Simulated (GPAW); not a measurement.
# Angle-resolved view of bilayer T-TiS2, part 3 of 4

Aim: the bands that angle-resolved photoemission would see on bilayer T-TiS2, and the vacuum level.

GPAW 26.7.0; DFT, PBEsol, PAW datasets of GPAW, plane waves, scalar-relativistic.

So far. Step 2 (The crystal that the slab is cut from): The DOS rests on a finite mesh, so a small value at the Fermi level is uncertain.

### 4. Layer-resolved bands, DOS and potential

This is the main run. States are solved along the surface zone's path and weighed by where they lie along the normal, since photoemission sees the top layers.

run.py reads:

```python
import json
import numpy as np
from ase import Atoms
from ase.parallel import paropen
from gpaw import GPAW, PW, FermiDirac, Mixer, MixerDif, setup_paths

setup_paths.insert(0, '.')
atoms = Atoms(['S', 'Ti', 'S', 'S', 'Ti', 'S'],
              cell=[[3.412, 0.0, 0.0], [-1.706, 2.954879, 0.0], [0.0, 0.0, 23.5425]],
              scaled_positions=[[0.333334, 0.666668, 0.680564], [-0.0, -0.0, 0.620872], [0.666666, 0.333332, 0.5613], [0.333334, 0.666668, 0.4387], [0.0, 0.0, 0.379128], [0.666666, 0.333332, 0.319436]],
              pbc=(True, True, True))
params = dict(mode=PW(420),
              xc='PBEsol',
              kpts={'size': (12, 12, 1), 'gamma': True},
              occupations=FermiDirac(0.02),
              nbands=-8,
              maxiter=200,
              txt='gs.txt',
              mixer=Mixer(0.05, 8, 80))
atoms.calc = calc = GPAW(**params)
atoms.get_potential_energy()
ef = calc.get_fermi_level()
nk, ns = len(calc.get_ibz_k_points()), calc.get_number_of_spins()
out = dict(free=atoms.get_potential_energy(force_consistent=True), ef=ef, nel=calc.get_number_of_electrons(), cell=atoms.cell[:], frac=atoms.get_scaled_positions(wrap=False),
           eig=[[calc.get_eigenvalues(k, s) for k in range(nk)] for s in range(ns)], forces=atoms.get_forces(apply_constraint=False))
out['v'] = calc.get_electrostatic_potential().mean(axis=(0, 1))
out['site_potential'] = calc.get_atomic_electrostatic_potentials()
dos = calc.dos(shift_fermi_level=False)
e = ef + np.arange(-30, 12, 0.05)
out['e'], out['dos'] = e - ef, dos.raw_dos(e, width=0.12)
kpts = [[0.333333, 0.333333, 0.0], [0.316667, 0.316667, 0.0], [0.3, 0.3, 0.0], [0.283333, 0.283333, 0.0], ..., [0.35, 0.3, 0.0]]  # list cut here
bands = calc.fixed_density(kpts=kpts, symmetry='off', txt='bands.txt', convergence={'bands': -2})
out['band_e'] = [[bands.get_eigenvalues(k, s) for k in range(len(kpts))] for s in range(ns)]
bands.write('bands.gpw', mode='all')
with paropen('out.json', 'w') as f:
    json.dump(out, f, default=lambda a: a.tolist())
```

The run is started by

```console
$ gpaw-setup -f PBEsol S > setup.log
$ gpaw-setup -f PBEsol Ti > setup.log
$ OMP_NUM_THREADS=1 mpirun -n 4 gpaw python run.py > run.log
```

Numbers of over 12 decimals in the logs are rounded to 6 here.

What it wrote:

```text
__  _  _
 | _ |_)|_||  |
 |__||  | ||/\| - 26.7.0

units:  Angstrom and eV
cores:  4
OpenMP: True

Versions:

Paths:

Git-hashes:

OMP_NUM_THREADS: 1

Environment variables:
  GPAW_CPUPY:          False
  GPAW_DEBUG:          False
  GPAW_MPI_BACKEND:    cgpaw
  GPAW_MPI_OPTIONS:    None
  GPAW_NO_C_EXTENSION: False
  GPAW_NO_GPU_MPI:     False
  GPAW_TRACE:          False
  GPAW_USE_GPUS:       False

Input parameters:
  mode=PW(ecut=420.0),
  kpts=MonkhorstPack(size=(12, 12, 1), gamma=True),
  maxiter=200,
  mixer=Pulay(name='pulay', nmaxold=8, beta=0.05, weight=80, sigma=0.015, g_ss=None),
  nbands=-8,
  occupations=Occupations(name='fermi-dirac', width=0.02, fixmagmom=False),
  xc=XC(name='PBEsol')

Diagonalizing LCAO Hamiltonian
Converting LCAO to pw mode

         S

       Ti
            S

         S

       Ti
            S

Atoms  # Å, Bohr magnetons
|   | symbol |        x |        y |         z |    initial magnetic moments |
|---|--------|----------|----------|-----------|-----------------------------|
| 0 |      S | 0.000000 | 1.969923 | 16.022178 | ( 0.0000,  0.0000,  0.0000) |
| 1 |     Ti | 0.000000 | 0.000000 | 14.616879 | ( 0.0000,  0.0000,  0.0000) |
| 2 |      S | 1.706000 | 0.984956 | 13.214405 | ( 0.0000,  0.0000,  0.0000) |
| 3 |      S | 0.000000 | 1.969923 | 10.328095 | ( 0.0000,  0.0000,  0.0000) |
| 4 |     Ti | 0.000000 | 0.000000 |  8.925621 | ( 0.0000,  0.0000,  0.0000) |
| 5 |      S | 1.706000 | 0.984956 |  7.520322 | ( 0.0000,  0.0000,  0.0000) |

Unit cell  # Å
| periodic |         x |        y |         z |   lengths |     angles |
|----------|-----------|----------|-----------|-----------|------------|
|      yes |  3.412000 | 0.000000 |  0.000000 |  3.412000 |  90.000000 |
|      yes | -1.706000 | 2.954879 |  0.000000 |  3.412000 |  90.000000 |
|      yes |  0.000000 | 0.000000 | 23.542500 | 23.542500 | 119.999997 |

Number of symmetries: 4
Symmetry operations  # r_c * U_cc + t_c -> r_c
|   | kind |            matrix            |
|---|------|------------------------------|
| 0 |  E   |  1, 0, 0,  0, 1, 0,  0, 0, 1 |
| 1 |  C2  |  1, 0, 0, -1,-1, 0,  0, 0,-1 |
| 2 |  σ   | -1, 0, 0,  1, 1, 0,  0, 0, 1 |
| 3 |  i   | -1, 0, 0,  0,-1, 0,  0, 0,-1 |

BZ-sampling:
  Number of BZ points: 144
  Number of IBZ points: 43

  Monkhorst-Pack size: [12, 12, 1]
  Monkhorst-Pack shift: [0.041667, 0.041667, 0.0]

K-points  # in reciprocal-cell coordinates
|     |                                coordinates |     weight |
|-----|--------------------------------------------|------------|
|   0 | ( -0.00000000,  -0.00000000,   0.00000000) | 0.00694444 |
|   1 | ( -0.00000000,   0.08333333,   0.00000000) | 0.01388889 |
|   2 | ( -0.00000000,   0.16666667,   0.00000000) | 0.01388889 |
|   3 | ( -0.00000000,   0.25000000,   0.00000000) | 0.01388889 |
|   4 | ( -0.00000000,   0.33333333,   0.00000000) | 0.01388889 |
|   5 | ( -0.00000000,   0.41666667,   0.00000000) | 0.01388889 |
|   6 | ( -0.00000000,   0.50000000,   0.00000000) | 0.00694444 |
|   7 | (  0.08333333,  -0.00000000,   0.00000000) | 0.02777778 |
|   8 | (  0.08333333,   0.08333333,   0.00000000) | 0.02777778 |
|   9 | (  0.08333333,   0.16666667,   0.00000000) | 0.02777778 |
| ... |                                            |            |
|  42 | (  0.50000000,   0.50000000,   0.00000000) | 0.01388889 |

Plane wave coefficients: 4662
Cutoff: 420.0 eV

Spin-components: 1 (collinear spins)
Bands:           32
Projectors:      32
Spin-degeneracy: 2
Datatype:        complex128

  Storage: CPU
  Wave functions: 102_132_224 bytes (25_533_056 per core)
  Projectors: 82_982_432 bytes (20_745_608 per core)

Parallelization:
  kpt:    4
  domain: 1
  band:   1

Density:
  Valence electrons: 48.0
  Components: 1
  Grid points: [ 18  18 112]
  Charge: 0.0  # |e|

Potential:
  Grid points: [ 18  18 112]

species:
  S:
    name:    Sulfur
    Z:       16.0
    valence: 6
    core:    10
    charge:  0.0  # [|e|]
    compensation charges:
      type: gauss
      rc: 0.24  # [Å]
      lmax: 2
    cutoffs:
      filter: 1.77  # [Å]
      core: 1.66  # [Å]
    projectors
    | kind |    occ | energy [eV] | rcut [Å] |
    |------|--------|-------------|----------|
    |   3s |  2.000 |     -17.192 |    0.974 |
    |   3p |  4.000 |      -6.978 |    0.979 |
    |    s |        |      10.020 |    0.974 |
    |    p |        |      20.234 |    0.979 |
    |    d |        |       0.000 |    0.900 |

    Using partial waves for S as LCAO basis

  Ti:
    name:    Titanium
    Z:       22.0
    valence: 12
    core:    10
    charge:  0.0  # [|e|]
    compensation charges:
      type: gauss
      rc: 0.38  # [Å]
      lmax: 2
    cutoffs:
      filter: 2.23  # [Å]
      core: 1.02  # [Å]
    projectors
    | kind |    occ | energy [eV] | rcut [Å] |
    |------|--------|-------------|----------|
    |   3s |  2.000 |     -62.441 |    1.270 |
    |   4s |  2.000 |      -4.477 |    1.270 |
    |   3p |  6.000 |     -38.776 |    1.058 |
    |   4p |  0.000 |      -1.449 |    1.058 |
    |   3d |  2.000 |      -4.275 |    1.058 |
    |    d |        |      22.937 |    1.058 |

    Using partial waves for Ti as LCAO basis

Reference energy: -89756.292615  # eV

eigensolver:
  PPCG
  Converge bands: occupied
  niter=2

density mixing:
  Pulay-Mixer
  Linear mixing parameters: 0.05
  Old densities: 8
  Fourier metric: weight=80, sigma=0.015

occupation numbers:
  Fermi-Dirac:
    width: 0.0200  # eV

poisson solver:
  ecut: 3360.0  # eV

xc functional:
  name: PBEsol with 2 nearest neighbor stencil

Initialization done in: 3.233 s

convergence criteria:
- Maximum [total energy] change in last 3 cyles: 0.0005 eV / valence electron
- Maximum integral of absolute [dens]ity change: 0.0001 electrons / valence electron
- Maximum integral of absolute [eigenst]ate change: 4e-08 eV^2 / valence electron
maximum number of iterations: 200

SCF iterations
|iter     |     time |      energy | eigst |  dens |
|---------|----------|-------------|-------|-------|
|iter:   1|       0s |  -41.238414 | +0.13 |       |
|iter:   2|       3s |  -40.774567 | -1.48 | -1.05 |
|iter:   3|       5s |  -39.871784 | -0.82 | -1.12 |
|iter:   4|       7s |  -39.845706 | -1.73 | -1.36 |
|iter:   5|      10s |  -39.660253 | -1.30 | -1.37 |
|iter:   6|      12s |  -39.703806 | -1.69 | -1.66 |
|iter:   7|      14s |  -39.654841 | -2.66 | -1.60 |
|iter:   8|      17s |  -39.641075 | -2.33 | -1.98 |
|iter:   9|      19s |  -39.640573c| -3.85 | -2.69 |
|iter:  10|      22s |  -39.640862c| -4.39 | -2.79 |
|iter:  11|      24s |  -39.640544c| -4.24 | -2.86 |
|iter:  12|      26s |  -39.640556c| -5.31 | -3.63 |
|iter:  13|      29s |  -39.640549c| -5.20 | -3.56 |
|iter:  14|      31s |  -39.640543c| -5.76 | -3.65 |
|iter:  15|      33s |  -39.640543c| -6.97 | -4.17c|
|iter:  16|      35s |  -39.640542c| -7.63c| -4.17c|

Converged in 16 steps
SCF loop duration: 37.223 s (2.326 s/step)
Energy contributions relative to reference atoms: (reference = -89756.292615)

Energy contributions:
  Kinetic:          35.191471
  Coulomb:         -40.817416
  Zero:              0.351206
  External:          0.000000
  Xc:              -34.365074
  Entropy:          -0.001459
  Spinorbit:         0.000000
  ----------------------------
  Free energy:     -39.641272
  Extrapolated:    -39.640542

dipole moment: (-10.947590, -18.961784, 0.000010)  # |e|*Ang

Fermi level: -0.208
Eigenvalues  # (at kpt = [-0.000, -0.000, 0.000])
| band index |      eig [eV] | occ [0-2] |
|------------|---------------|-----------|
|          0 |       -57.627 |     2.000 |
|        ... |               |           |
|         14 |        -3.057 |     2.000 |
|         15 |        -3.057 |     2.000 |
|         16 |        -3.036 |     2.000 |
|         17 |        -3.036 |     2.000 |
|         18 |        -2.078 |     2.000 |
|         19 |        -0.941 |     2.000 |
|         20 |        -0.257 |     1.838 |
|         21 |        -0.257 |     1.838 |
|         22 |        -0.175 |     0.316 |
|         23 |        -0.175 |     0.316 |
|         24 |         0.209 |     0.000 |
|         25 |         0.209 |     0.000 |
|         26 |         0.217 |     0.000 |
|         27 |         0.217 |     0.000 |
|         28 |         0.816 |     0.000 |
|         29 |         1.163 |     0.000 |
|        ... |               |           |
|         31 |         3.417 |     0.000 |

No gap
No difference between direct/indirect transitions

Forces  # eV/Ang
|       x |        y |        z |
|---------|----------|----------|
| 0.00000 |  0.00000 | -0.01813 |  # S    0
| 0.00000 | -0.00000 |  0.00579 |  # Ti   1
| 0.00000 |  0.00000 |  0.00532 |  # S    2
| 0.00000 | -0.00000 | -0.00532 |  # S    3
| 0.00000 |  0.00000 | -0.00579 |  # Ti   4
| 0.00000 | -0.00000 |  0.01813 |  # S    5

Force computation time: 0.241  # s
```

Run time: 78 s. Hardware: 4 MPI ranks of Intel Xeon Platinum 8488C (Sapphire Rapids), shared host.

This step gave:

| Item | Value |
| --- | --- |
| free energy | -39.64 eV |
| Fermi energy | -0.2083 eV |
| work function, upper face | 5.827 eV |
| work function, lower face | 5.827 eV |
| DOS at the Fermi level | 0.915 states/eV/cell |

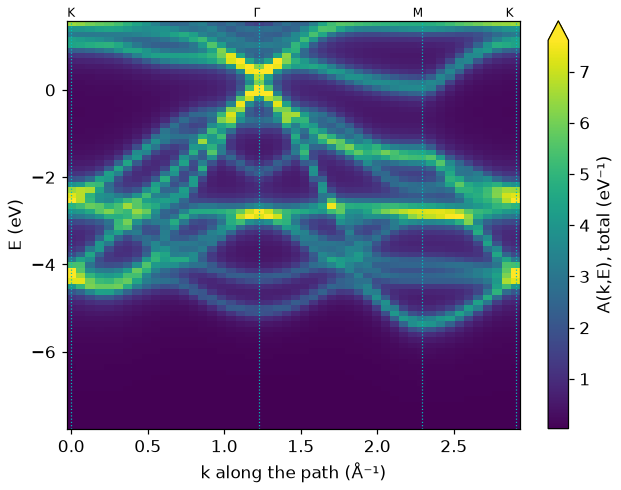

A(k,E), total over k along the path and E. Zero: Fermi level.

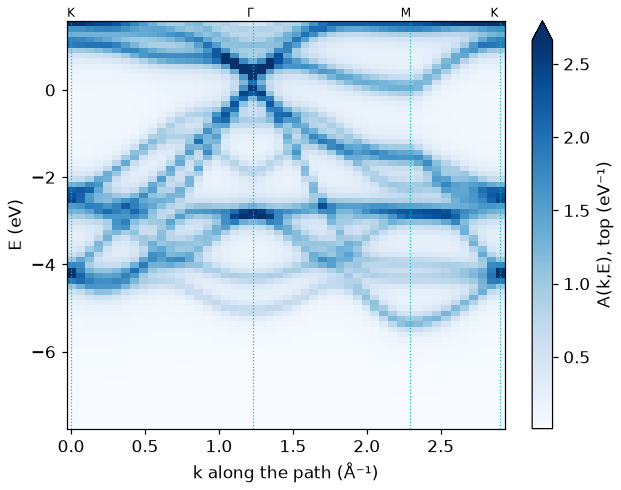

A(k,E), top over k along the path and E. Zero: Fermi level.

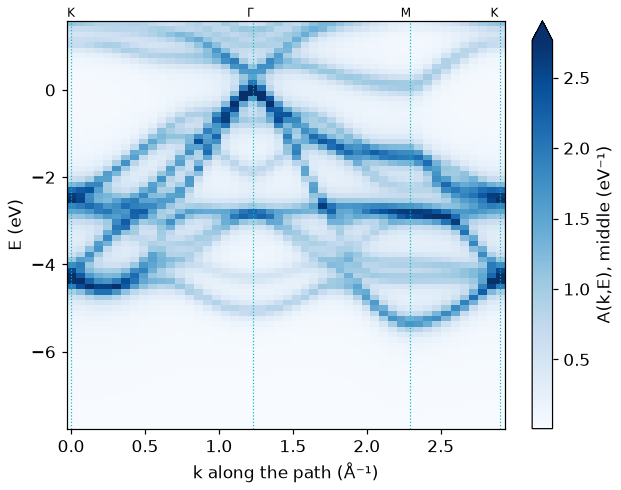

A(k,E), middle over k along the path and E. Zero: Fermi level.

Peaks of A(k,E) at the labelled points: for each region the eleven nearest the zero at most, each over 6 % of that point's highest, and the highest may be left out; weight and spread sum the levels within three half widths or 0.3 eV, so near peaks share levels. Peaks of the spectral function, the first 40 of 60 rows:

```csv
point,weight on,E (eV),A (1/eV),weight near the peak,rms spread of levels (eV)
K,total,-4.22,8.871,6,0.13
K,total,-2.5,8.209,6,0.181
K,total,1.08,4.925,2,0.007
K,top,-4.2,2.884,1.813,0.12
K,top,-2.5,2.544,1.921,0.185
K,top,1.08,2.102,0.859,0.007
K,middle,-4.34,3.57,2.374,0.134
K,middle,-2.5,3.121,2.157,0.175
K,middle,1.08,0.72,0.282,0.007
Γ,total,-5.06,2.264,1,0
Γ,total,-4.3,2.323,1,0
Γ,total,-2.84,8.585,4,0.011
Γ,total,-1.88,2.464,1,0
Γ,total,-0.72,2.726,1,0
Γ,total,0,9.036,8,0.216
Γ,total,0.42,9.671,6,0.183
Γ,total,1.02,3.165,2,0.173
Γ,total,1.36,2.805,2,0.173
Γ,top,-5.06,0.719,0.314,0
Γ,top,-4.3,0.896,0.39,0
Γ,top,-2.84,3.065,1.429,0.011
Γ,top,-1.88,0.832,0.336,0
Γ,top,-0.72,0.897,0.33,0
Γ,top,0,2.653,2.829,0.211
Γ,top,0.42,4.004,2.281,0.166
Γ,top,1.02,1.138,0.647,0.172
Γ,top,1.36,0.859,0.647,0.172
Γ,middle,-5.06,0.826,0.372,0
Γ,middle,-4.3,0.531,0.22,0
Γ,middle,-2.84,2.455,1.142,0.011
Γ,middle,-1.88,0.801,0.329,0
Γ,middle,-0.72,0.932,0.339,0
Γ,middle,0,3.73,2.341,0.185
Γ,middle,0.4,1.676,2.341,0.185
Γ,middle,1.04,0.89,0.706,0.169
Γ,middle,1.36,1.086,0.706,0.169
M,total,-5.34,4.25,2,0.024
M,total,-4.32,2.643,2,0.182
M,total,-3.96,2.682,2,0.182
M,total,-2.84,7.641,4,0.064
```

The planar mean, electrostatic potential oscillates, so the rows of the table below give means over windows of 2.5 Å about each position, cut where the curve ends. Its maxima inside the range that stand out by 2 % of the span (Å: eV): 8.2: -5.57, 9.7: -5.66, 11.8: 4.96, 13.9: -5.66, 15.3: -5.57. Its minima: 7.6: -15.7, 8.9: -14.3, 10.3: -15.9, 13.2: -15.9, 14.6: -14.3, 16.0: -15.7.

From the Fermi level. The planar mean, electrostatic potential by z; means over each step:

```csv
z (Å),"planar mean, electrostatic potential (eV)"
0.0,5.83
2.5,5.83
5.0,5.73
7.5,-5.91
10.0,-8.50
12.5,-2.48
15.0,-10.1
17.5,3.30
20.0,5.83
22.5,5.83
```

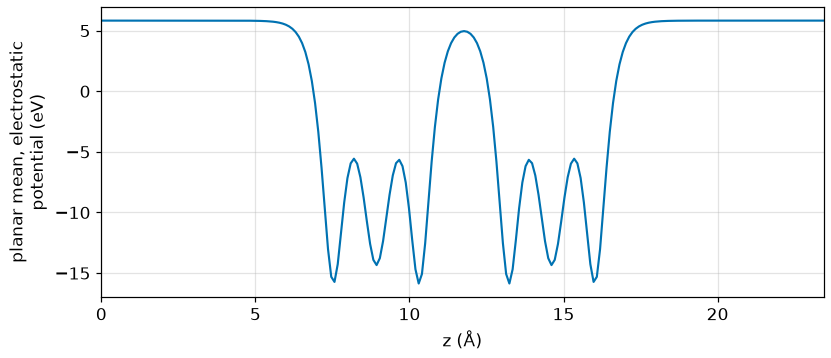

Planar mean, electrostatic potential against z.

The DOS has structure finer than the step of the table below, so its rows give means over 1 eV, whole bins alone (the curve runs from -14.9 to 2.45 eV). Peaks (eV: height): -11.9: 13.7, -4.0: 7.03, -2.8: 16.5, -1.4: 6.39, 0.7: 5.95, 1.6: 12.9.

The DOS by E, zero at the Fermi level; means over each step:

```csv
E (eV),DOS (states/eV/cell)
-14,0.157
-13,1.59
-12,6.25
-11,2.5e-4
-10,0
-9,0
-8,0
-7,0
-6,0.00595
-5,2.50
-4,5.41
-3,7.60
-2,5.00
-1,3.21
0,1.71
1,5.48
```

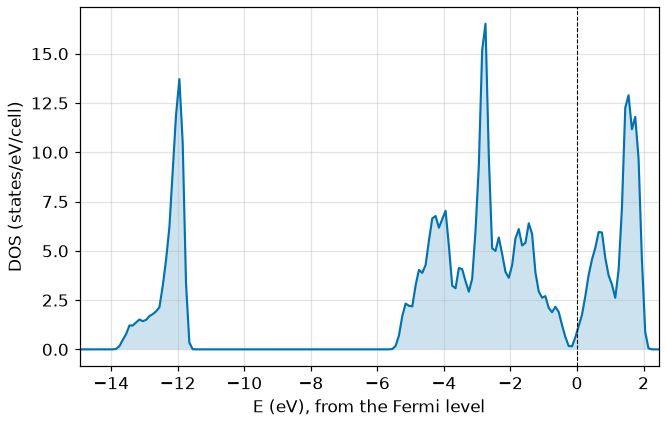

DOS, plotted against E.

Electrostatic potential energy averaged over the atom's compensation charge by atom:

```
atom  electrostatic potential energy averaged over the atom's compensation charge (eV)
  S1                                                                              -187
 Ti2                                                                               -81
  S3                                                                              -187
  S4                                                                              -187
 Ti5                                                                               -81
  S6                                                                              -187
```

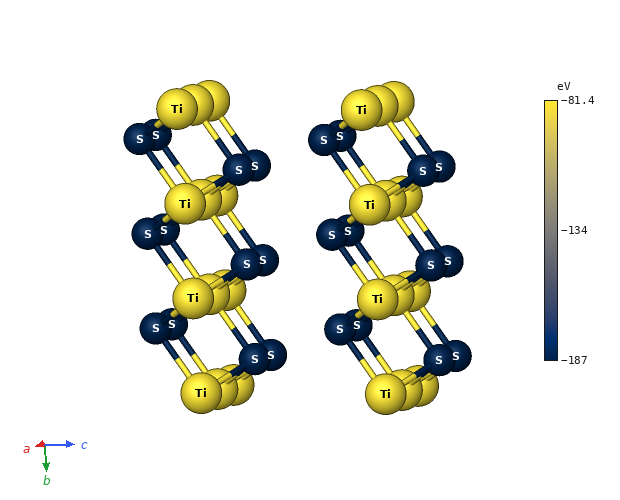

Atoms coloured by electrostatic potential energy averaged over the atom's compensation charge. 2×3×1 cells are drawn. Some periodic images of atoms are drawn too.

States with weight above 0.08 nearest the zero at K of the zone, within the window kept, -5.4 to 1.5 eV (levels that the program groups as degenerate share a row):

```
E (eV)  weight, total  weight, top  weight, middle
 -4.38           2.00         0.41            1.18
 -4.24           1.00         0.23            0.53
 -4.18           2.00         0.84            0.31
 -4.00           1.00         0.32            0.36
 -2.83           1.00         0.32            0.36
 -2.52           2.00         0.65            0.69
 -2.51           1.00         0.24            0.51
 -2.29           2.00         0.70            0.59
  1.07           1.00         0.43            0.14
  1.08           1.00         0.43            0.14
```

States with weight above 0.08 nearest the zero at Γ of the zone, within the window kept, -5.4 to 1.5 eV (levels that the program groups as degenerate share a row):

```csv
E (eV),"weight, total","weight, top","weight, middle"
-2.85,2.00,0.71,0.58
-2.83,2.00,0.72,0.56
-1.87,1.00,0.34,0.33
-0.73,1.00,0.33,0.34
-0.05,2.00,0.55,0.90
0.03,2.00,0.55,0.89
0.42,2.00,0.87,0.27
0.43,2.00,0.86,0.28
1.02,1.00,0.36,0.28
1.37,1.00,0.29,0.43
```

States with weight above 0.08 nearest the zero at M of the zone, within the window kept, -5.4 to 1.5 eV (levels that the program groups as degenerate share a row):

```csv
E (eV),"weight, total","weight, top","weight, middle"
-2.81,1.00,0.29,0.42
-2.72,1.00,0.33,0.34
-2.23,1.00,0.37,0.26
-1.60,1.00,0.31,0.37
-1.53,1.00,0.31,0.38
-1.38,1.00,0.29,0.42
0.00,1.00,0.39,0.23
0.15,1.00,0.32,0.35
1.48,1.00,0.48,0.04
1.48,1.00,0.48,0.04
```

The largest force component on a free atom is 0.018 eV/Å, so the atoms are at rest for these settings too.

[end of part 3 of 4]

[Logs are printed without paths, hosts, clocks, repeated set-up lines and the standing remarks that a program may print on its own settings, such as how far it seeks lower states.]

[Hosts, paths, dates, database ids (printed as entryN), source tags and the programs' standing remarks are cut or masked in the printed files.]

[Maps of the electrostatic potential energy from the unnamed code leave out the sawtooth potential of an applied field or a dipole correction, so their vacuum need not be flat; work functions include it.]
